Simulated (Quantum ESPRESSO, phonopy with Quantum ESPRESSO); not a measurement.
# ZrO2 (Fm-3m): phonons against volume, part 7 of 8

Aim: how the vibrations of ZrO2 shift with volume, and the expansion that follows.

Quantum ESPRESSO 7.5; DFT LDA, scalar-relativistic, plane waves, GBRV ultrasoft pseudopotentials.

So far. Step 16 (Phonons, V/V0 0.985): The time given is that of the 2 pw.x runs on displaced cells behind this step. Step 17 (Ground state at this cell, V/V0 1.03): The run ends at a pressure of -7.49 GPa.

The database entry behind the starting cell differs from later determinations by our own check (about 0.5 % short), so it need not match the best structure at ambient conditions.

**18. Zone-centre response**

In a polar crystal the Born charges and ε∞ give the long-range dipole term that a finite supercell misses. They are those of this k-mesh and were not tested on a denser one; where the gap is small they converge slowly, and the LO modes with them.

ph.in

```
phonons
&INPUTPH
  prefix = 'x'
  outdir = './tmp'
  fildyn = 'x.dyn'
  tr2_ph = 1.0d-18
  epsil  = .true.
/
0.000000000 0.000000000 0.000000000
```

scf.in

```
&CONTROL
  calculation = 'scf'
  prefix      = 'x'
  outdir      = './tmp'
  pseudo_dir  = './pseudo'
  tprnfor     = .true.
  tstress     = .true.
/
&SYSTEM
  ibrav       = 0
  nat         = 3
  ntyp        = 2
  ecutwfc     = 45.0
  ecutrho     = 270.0
  occupations = 'fixed'
  nbnd        = 14
/
&ELECTRONS
  conv_thr         = 1.0d-12
  mixing_beta      = 0.7
  electron_maxstep = 100
/
ATOMIC_SPECIES
 Zr     91.2240  Zr.upf
 O      15.9990  O.upf
CELL_PARAMETERS angstrom
     0.000000000    2.539006990    2.539006990
     2.539006990    0.000000000    2.539006990
     2.539006990    2.539006990    0.000000000
ATOMIC_POSITIONS crystal
 Zr     0.000000000   0.000000000   0.000000000
 O      0.250000000   0.250000000   0.250000000
 O      0.750000000   0.750000000   0.750000000
K_POINTS automatic
 8 8 8 0 0 0
```

Started as:

```console
$ OMP_NUM_THREADS=1 mpirun -n 8 ph.x -nk 8 -in ph.in > ph.out
```

The program printed:

```text
[banner, memory and clock lines left out]
Program PHONON v.7.5

     ./tmp/x.save/

     IMPORTANT: XC functional enforced from input :
     Exchange-correlation= PZ
                           (   1   1   0   0   0   0   0)
     Any further DFT definition will be discarded
     Please, verify this is what you really want

     G-vector sticks info

     Check: negative core charge=   -0.000004

     negative rho (up, down):  6.478E-02 0.000E+00
     Reading collected, re-writing distributed wavefunctions in ./tmp/

     Number and degeneracy of irreps per q-point
[...]
freq (    1) =      -0.228773 [THz] =      -7.631059 [cm-1]
     freq (    2) =      -0.228773 [THz] =      -7.631059 [cm-1]
     freq (    3) =      -0.228773 [THz] =      -7.631059 [cm-1]
[...]
freq (    8) =      16.666404 [THz] =     555.931384 [cm-1]
     freq (    9) =      16.666404 [THz] =     555.931384 [cm-1]
 **************************************************************************

     Mode symmetry, O_h (m-3m)  point group:

     freq (   1-   3) =         -7.6  [cm-1]   --> T_1u G_15  G_4- I
     freq (   4-   6) =        231.0  [cm-1]   --> T_1u G_15  G_4- I
     freq (   7-   9) =        555.9  [cm-1]   --> T_2g G_25' G_5+ R
```

Run time: 52 s. Hardware: 8 MPI ranks of Intel Xeon at 2.70GHz, shared host.

ε∞:

```
5.84 0.00 0.00
0.00 5.84 0.00
0.00 0.00 5.84
```

The Born charges sum to zero within 0.0038 e; the rest is removed before use. Acoustic frequencies in this log differ from zero by the error of the sum rule, which ph.x does not impose.

**19. A displaced supercell**

One atom (for the harmonic constants) or a pair of atoms (for the cubic ones) is moved by a few hundredths of an ångström; the forces on all atoms give a column of force constants. The threshold is tight because the forces are small.

System of this step: ZrO2. Symmetry: Imm2, No. 44, orthorhombic system. Conventional cell: a = 7.181 Å, b = 10.156 Å, c = 7.181 Å, α = 90.00°, β = 90.00°, γ = 90.00°. Nearest to Zr lie 8 O at 2.18 to 2.22 Å. Nearest to Zr lie 8 O at 2.20 Å. Zr has 8 O at 2.20 Å nearest. Nearest to O lie 4 Zr at 2.18 to 2.20 Å. Farther neighbours and most contacts between anions are not listed.

disp-00001.in

```
&CONTROL
  calculation = 'scf'
  prefix      = 'x'
  outdir      = './tmp'
  pseudo_dir  = './pseudo'
  tprnfor     = .true.
  disk_io     = 'none'
/
&SYSTEM
  ibrav       = 0
  nat         = 24
  ntyp        = 2
  ecutwfc     = 45.0
  ecutrho     = 270.0
  occupations = 'fixed'
  nbnd        = 98
/
&ELECTRONS
  conv_thr         = 1.0d-11
  mixing_beta      = 0.7
  electron_maxstep = 100
/
ATOMIC_SPECIES
 Zr     91.2240  Zr.upf
 O      15.9990  O.upf
CELL_PARAMETERS angstrom
     0.000000000    5.078013981    5.078013981
     5.078013981    0.000000000    5.078013981
     5.078013981    5.078013981    0.000000000
ATOMIC_POSITIONS crystal
 Zr     0.002784974   0.000000000   0.000000000
 Zr     0.500000000   0.000000000   0.000000000
 Zr     0.000000000   0.500000000   0.000000000
 Zr     0.500000000   0.500000000   0.000000000
 Zr     0.000000000   0.000000000   0.500000000
 Zr     0.500000000   0.000000000   0.500000000
 Zr     0.000000000   0.500000000   0.500000000
 Zr     0.500000000   0.500000000   0.500000000
 O      0.125000000   0.125000000   0.125000000
 O      0.625000000   0.125000000   0.125000000
 O      0.125000000   0.625000000   0.125000000
 O      0.625000000   0.625000000   0.125000000
 O      0.125000000   0.125000000   0.625000000
 O      0.625000000   0.125000000   0.625000000
 O      0.125000000   0.625000000   0.625000000
 O      0.625000000   0.625000000   0.625000000
 O      0.375000000   0.375000000   0.375000000
 O      0.875000000   0.375000000   0.375000000
 O      0.375000000   0.875000000   0.375000000
 O      0.875000000   0.875000000   0.375000000
 O      0.375000000   0.375000000   0.875000000
 O      0.875000000   0.375000000   0.875000000
 O      0.375000000   0.875000000   0.875000000
 O      0.875000000   0.875000000   0.875000000
K_POINTS automatic
 3 3 3 0 0 0
```

Started as:

```console
$ OMP_NUM_THREADS=1 mpirun -n 4 pw.x -nk 4 -in disp-00001.in > disp-00001.out
```

The program printed:

```text
[banner, memory and clock lines left out]
Program PWSCF v.7.5

     Message from routine setup:
     using ibrav=0 with symmetry is DISCOURAGED, use correct ibrav instead

     G-vector sticks info

     bravais-lattice index     =            0
     lattice parameter (alat)  =      13.5709  a.u.
     unit-cell volume          =    1767.2918 (a.u.)^3
     number of atoms/cell      =           24
     number of atomic types    =            2
     number of electrons       =       192.00
[...]
atom    1 type  1   force =    -0.00000000   -0.00739517   -0.00739517
     atom    2 type  1   force =     0.00000000    0.00482733    0.00482733
     atom    3 type  1   force =     0.00236366   -0.00242184    0.00246294
[...]
atom   23 type  2   force =     0.00050159    0.00035365    0.00035365
     atom   24 type  2   force =    -0.00065063    0.00017728    0.00017728

     Total force =     0.015400     Total SCF correction =     0.000004
     Message from routine punch:
     Nothing written, as per user request (disk_io='none')
[key lines of the parts left out:]
!    total energy              =   -1314.86074043 Ry
convergence has been achieved in  18 iterations
```

It took 2 min on 4 MPI ranks.

**20. Phonons, V/V0 1.03**

This step: DFT LDA, scalar-relativistic, plane waves, GBRV ultrasoft pseudopotentials (phonopy with Quantum ESPRESSO 4.10.0 / 7.5).

Elapsed: 2.7 min, on 8 threads; 19 min of CPU time.

Phonopy, LO-TO term from ph.x's tensors. The phonon branches at the labelled points (cm⁻¹):

```csv
point,branch 1,branch 2,branch 3,branch 4,branch 5,branch 6,branch 7,branch 8,branch 9
Γ,0,0,0,232,232,556,556,556,642
X,-213,122,122,293,293,347,540,540,668
U,-59,126,188,285,326,345,522,555,638
jump to K,-59,126,188,285,326,345,522,555,638
Γ,0,0,0,232,232,556,556,556,642
L,114,114,244,385,385,492,492,500,571
W,123,159,172,248,248,451,451,607,610
X,-213,122,122,293,293,347,540,540,668
```

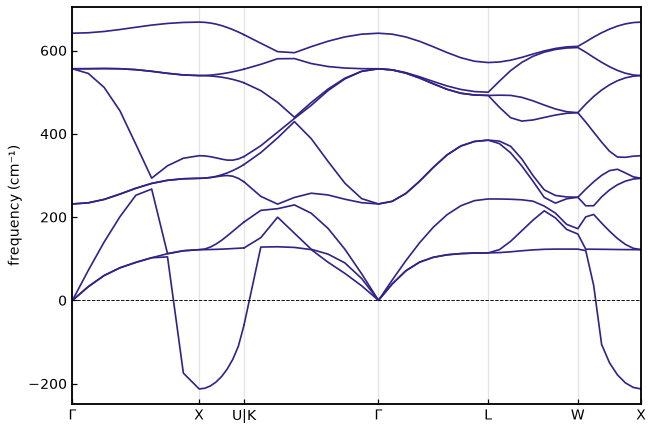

Phonon branches along the path.

The lowest frequency on the path is -213 cm⁻¹, so the cell is unstable here and gives no valid free energy. The highest zone-centre mode (no LO–TO term) moved by -4.4 % for a volume change of +3.0 %.

The time given is that of the 2 pw.x runs on displaced cells behind this step.

**21. Self-consistent run, V/V0 0.97**

A tight ground state at this cell gives the energy of this member; its pressure is the stress at this cutoff, which can carry an offset from the finite basis.

This step: DFT LDA, scalar-relativistic, plane waves, GBRV ultrasoft pseudopotentials (Quantum ESPRESSO 7.5).

System of this step: ZrO2. It takes space group Fm-3m (No. 225, cubic). The conventional cell has a = 4.977 Å, b = 4.977 Å, c = 4.977 Å, α = 90.00°, β = 90.00°, γ = 90.00°. Nearest to Zr lie 8 O at 2.16 Å. Nearest to O lie 4 Zr at 2.16 Å. Farther neighbours and most contacts between anions are not listed.

scf.in, as its differences from that of step 18:

```diff
@@ -26,5 +26,5 @@
 CELL_PARAMETERS angstrom
-     0.000000000    2.539006990    2.539006990
-     2.539006990    0.000000000    2.539006990
-     2.539006990    2.539006990    0.000000000
+     0.000000000    2.488716343    2.488716343
+     2.488716343    0.000000000    2.488716343
+     2.488716343    2.488716343    0.000000000
 ATOMIC_POSITIONS crystal
```

Started as:

```console
$ OMP_NUM_THREADS=1 mpirun -n 8 pw.x -nk 8 -in scf.in > scf.out
```

The program printed:

```text
[banner, memory and clock lines left out]
Program PWSCF v.7.5

     Message from routine setup:
     using ibrav=0 with symmetry is DISCOURAGED, use correct ibrav instead

     G-vector sticks info

     bravais-lattice index     =            0
     lattice parameter (alat)  =       6.6510  a.u.
     unit-cell volume          =     208.0429 (a.u.)^3
     number of atoms/cell      =            3
     number of atomic types    =            2
     number of electrons       =        24.00
[...]
atom    3 type  2   force =    -0.00000000   -0.00000000    0.00000000

     Total force =     0.000000     Total SCF correction =     0.000000

     Computing stress (Cartesian axis) and pressure

     negative rho (up, down):  6.422E-02 0.000E+00
          total   stress  (Ry/bohr**3)                   (kbar)     P=       88.28
[...]
-0.00000000   0.00060011  -0.00000000           -0.00       88.28       -0.00
  -0.00000000  -0.00000000   0.00060011           -0.00       -0.00       88.28

     XML data file, charge density, pseudopotentials, collected wavefunctions
[key lines of the parts left out:]
!    total energy              =    -164.35725289 Ry
convergence has been achieved in  17 iterations
```

It took 5.5 s on 8 MPI ranks.

The run ends at a pressure of 8.83 GPa.

**22. Born charges and dielectric tensor**

In a polar crystal the Born charges and ε∞ give the long-range dipole term that a finite supercell misses. They are those of this k-mesh and were not tested on a denser one; where the gap is small they converge slowly, and the LO modes with them.

ph.in is that of step 18.

scf.in is that of step 21.

Started as:

```console
$ OMP_NUM_THREADS=1 mpirun -n 8 ph.x -nk 8 -in ph.in > ph.out
```

The program printed:

```text
[banner, memory and clock lines left out]
Program PHONON v.7.5

     ./tmp/x.save/

     IMPORTANT: XC functional enforced from input :
     Exchange-correlation= PZ
                           (   1   1   0   0   0   0   0)
     Any further DFT definition will be discarded
     Please, verify this is what you really want

     G-vector sticks info

     Check: negative core charge=   -0.000003

     negative rho (up, down):  6.422E-02 0.000E+00
     Reading collected, re-writing distributed wavefunctions in ./tmp/

     Number and degeneracy of irreps per q-point
[...]
freq (    1) =      -0.191893 [THz] =      -6.400855 [cm-1]
     freq (    2) =      -0.191893 [THz] =      -6.400855 [cm-1]
     freq (    3) =      -0.191893 [THz] =      -6.400855 [cm-1]
[...]
freq (    8) =      18.261825 [THz] =     609.148900 [cm-1]
     freq (    9) =      18.261825 [THz] =     609.148900 [cm-1]
 **************************************************************************

     Mode symmetry, O_h (m-3m)  point group:

     freq (   1-   3) =         -6.4  [cm-1]   --> T_1u G_15  G_4- I
     freq (   4-   6) =        298.4  [cm-1]   --> T_1u G_15  G_4- I
     freq (   7-   9) =        609.1  [cm-1]   --> T_2g G_25' G_5+ R
```

Wall time 49 s (8 MPI ranks).

The Born charges sum to zero within 0.0038 e; the rest is removed before use. Acoustic frequencies in this log differ from zero by the error of the sum rule, which ph.x does not impose.

**23. A displaced supercell**

One atom (for the harmonic constants) or a pair of atoms (for the cubic ones) is moved by a few hundredths of an ångström; the forces on all atoms give a column of force constants. The threshold is tight because the forces are small.

System of this step: ZrO2. Symmetry: Imm2, No. 44, orthorhombic system. Conventional cell: a = 7.039 Å, b = 9.955 Å, c = 7.039 Å, α = 90.00°, β = 90.00°, γ = 90.00°. Zr has 8 O at 2.14 to 2.17 Å nearest. Nearest to Zr lie 8 O at 2.16 Å. Zr has 8 O at 2.16 Å nearest. Nearest to O lie 4 Zr at 2.14 to 2.16 Å. Farther neighbours and most contacts between anions are not listed.

disp-00001.in, as its differences from that of step 19:

```diff
@@ -26,7 +26,7 @@
 CELL_PARAMETERS angstrom
-     0.000000000    5.078013981    5.078013981
-     5.078013981    0.000000000    5.078013981
-     5.078013981    5.078013981    0.000000000
+     0.000000000    4.977432686    4.977432686
+     4.977432686    0.000000000    4.977432686
+     4.977432686    4.977432686    0.000000000
 ATOMIC_POSITIONS crystal
- Zr     0.002784974   0.000000000   0.000000000
+ Zr     0.002841251   0.000000000   0.000000000
  Zr     0.500000000   0.000000000   0.000000000
```

Started as:

```console
$ OMP_NUM_THREADS=1 mpirun -n 4 pw.x -nk 4 -in disp-00001.in > disp-00001.out
```

The program printed:

```text
[banner, memory and clock lines left out]
Program PWSCF v.7.5

     Message from routine setup:
     using ibrav=0 with symmetry is DISCOURAGED, use correct ibrav instead

     G-vector sticks info

     bravais-lattice index     =            0
     lattice parameter (alat)  =      13.3021  a.u.
     unit-cell volume          =    1664.3428 (a.u.)^3
     number of atoms/cell      =           24
     number of atomic types    =            2
     number of electrons       =       192.00
[...]
atom    1 type  1   force =    -0.00000000   -0.00960772   -0.00960772
     atom    2 type  1   force =    -0.00000000    0.00524620    0.00524620
     atom    3 type  1   force =     0.00257408   -0.00258817    0.00267139
[...]
atom   23 type  2   force =    -0.00004200    0.00086503    0.00086503
     atom   24 type  2   force =    -0.00015328    0.00065099    0.00065099

     Total force =     0.018316     Total SCF correction =     0.000008
     Message from routine punch:
     Nothing written, as per user request (disk_io='none')
[key lines of the parts left out:]
!    total energy              =   -1314.85774504 Ry
convergence has been achieved in  17 iterations
```

Run time: 95 s. Hardware: 4 MPI ranks.

**24. Lattice dynamics at this volume, V/V0 0.97**

This step: DFT LDA, scalar-relativistic, plane waves, GBRV ultrasoft pseudopotentials (phonopy with Quantum ESPRESSO 4.10.0 / 7.5).

Run time: 2.2 min. Hardware: 8 threads; 15 min of CPU time.

Phonopy, LO-TO term from ph.x's tensors. Phonon branches along the path, in cm⁻¹:

```csv
point,branch 1,branch 2,branch 3,branch 4,branch 5,branch 6,branch 7,branch 8,branch 9
Γ,0,0,0,299,299,609,609,609,690
X,-162,154,154,348,348,373,591,591,719
U,142,156,223,320,379,389,574,603,688
jump to K,142,156,223,320,379,389,574,603,688
Γ,0,0,0,299,299,609,609,609,690
L,138,138,292,437,437,534,543,543,619
W,162,230,239,276,276,499,499,657,660
X,-162,154,154,348,348,373,591,591,719
```

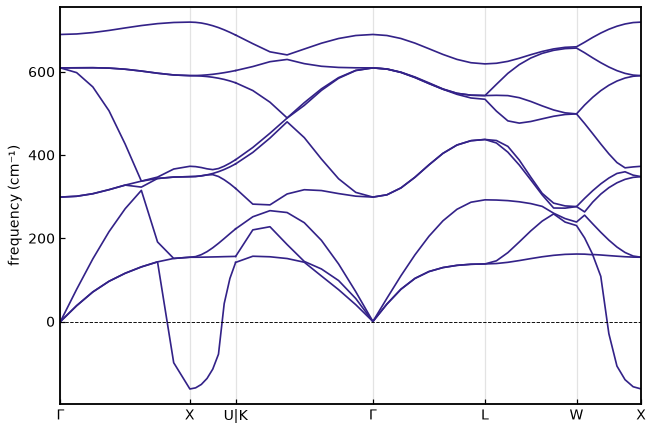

Phonon branches along the path.

The lowest frequency on the path is -162 cm⁻¹, so the cell is unstable here and gives no valid free energy. The highest zone-centre mode (no LO–TO term) moved by +4.7 % for a volume change of -3.0 %.

The time given is that of the 2 pw.x runs on displaced cells behind this step.

**25. Ground state at this cell, V/V0 1.05**

A tight ground state at this cell gives the energy of this member; its pressure is the stress at this cutoff, which can carry an offset from the finite basis.

This step: DFT LDA, scalar-relativistic, plane waves, GBRV ultrasoft pseudopotentials (Quantum ESPRESSO 7.5).

System of this step: ZrO2. The structure is cubic, space group Fm-3m (No. 225). The conventional cell has a = 5.111 Å, b = 5.111 Å, c = 5.111 Å, α = 90.00°, β = 90.00°, γ = 90.00°. Nearest to Zr lie 8 O at 2.21 Å. O has 4 Zr at 2.21 Å nearest. Farther neighbours and most contacts between anions are not listed.

scf.in, as its differences from that of step 22:

```diff
@@ -26,5 +26,5 @@
 CELL_PARAMETERS angstrom
-     0.000000000    2.488716343    2.488716343
-     2.488716343    0.000000000    2.488716343
-     2.488716343    2.488716343    0.000000000
+     0.000000000    2.555335458    2.555335458
+     2.555335458    0.000000000    2.555335458
+     2.555335458    2.555335458    0.000000000
 ATOMIC_POSITIONS crystal
```

Started as:

```console
$ OMP_NUM_THREADS=1 mpirun -n 8 pw.x -nk 8 -in scf.in > scf.out
```

The program printed:

```text
[banner, memory and clock lines left out]
Program PWSCF v.7.5

     Message from routine setup:
     using ibrav=0 with symmetry is DISCOURAGED, use correct ibrav instead

     G-vector sticks info

     bravais-lattice index     =            0
     lattice parameter (alat)  =       6.8291  a.u.
     unit-cell volume          =     225.2010 (a.u.)^3
     number of atoms/cell      =            3
     number of atomic types    =            2
     number of electrons       =        24.00
[...]
atom    3 type  2   force =    -0.00000000   -0.00000000   -0.00000000

     Total force =     0.000000     Total SCF correction =     0.000000

     Computing stress (Cartesian axis) and pressure

     negative rho (up, down):  6.491E-02 0.000E+00
          total   stress  (Ry/bohr**3)                   (kbar)     P=     -118.94
[...]
-0.00000000  -0.00080852  -0.00000000           -0.00     -118.94       -0.00
  -0.00000000  -0.00000000  -0.00080852           -0.00       -0.00     -118.94

     XML data file, charge density, pseudopotentials, collected wavefunctions
[key lines of the parts left out:]
!    total energy              =    -164.35482780 Ry
convergence has been achieved in  15 iterations
```

The job ended after 4.4 s (8 MPI ranks).

The run ends at a pressure of -11.89 GPa.

**26. Born charges and dielectric tensor**

In a polar crystal the Born charges and ε∞ give the long-range dipole term that a finite supercell misses. They are those of this k-mesh and were not tested on a denser one; where the gap is small they converge slowly, and the LO modes with them.

ph.in is that of step 22.

scf.in is that of step 25.

Started as:

```console
$ OMP_NUM_THREADS=1 mpirun -n 8 ph.x -nk 8 -in ph.in > ph.out
```

The program printed:

```text
[banner, memory and clock lines left out]
Program PHONON v.7.5

     ./tmp/x.save/

     IMPORTANT: XC functional enforced from input :
     Exchange-correlation= PZ
                           (   1   1   0   0   0   0   0)
     Any further DFT definition will be discarded
     Please, verify this is what you really want

     G-vector sticks info

     Check: negative core charge=   -0.000003

     negative rho (up, down):  6.491E-02 0.000E+00
     Reading collected, re-writing distributed wavefunctions in ./tmp/

     Number and degeneracy of irreps per q-point
[...]
freq (    1) =      -0.314653 [THz] =     -10.495679 [cm-1]
     freq (    2) =      -0.314653 [THz] =     -10.495679 [cm-1]
     freq (    3) =      -0.314653 [THz] =     -10.495679 [cm-1]
[...]
freq (    8) =      16.173011 [THz] =     539.473563 [cm-1]
     freq (    9) =      16.173011 [THz] =     539.473563 [cm-1]
 **************************************************************************

     Mode symmetry, O_h (m-3m)  point group:

     freq (   1-   3) =        -10.5  [cm-1]   --> T_1u G_15  G_4- I
     freq (   4-   6) =        207.6  [cm-1]   --> T_1u G_15  G_4- I
     freq (   7-   9) =        539.5  [cm-1]   --> T_2g G_25' G_5+ R
```

Wall time 50 s (8 MPI ranks); 6.6 min of CPU time.

ε∞:

```
5.86 0.00 0.00
0.00 5.86 0.00
0.00 0.00 5.86
```

The Born charges sum to zero within 0.0039 e; the rest is removed before use. Acoustic frequencies in this log differ from zero by the error of the sum rule, which ph.x does not impose.

(Part 7 of 8 ends here.)

[Logs are printed without paths, hosts, clocks, repeated set-up lines and the standing remarks that a program may print on its own settings, such as how far it seeks lower states.]

[Hosts, paths, dates, database ids (printed as entryN), source tags and the programs' standing remarks are cut or masked in the printed files.]

[A step with changed settings may run another functional than the one named; its input shows which.]

[Of the runs on displaced cells, only some may be shown.]
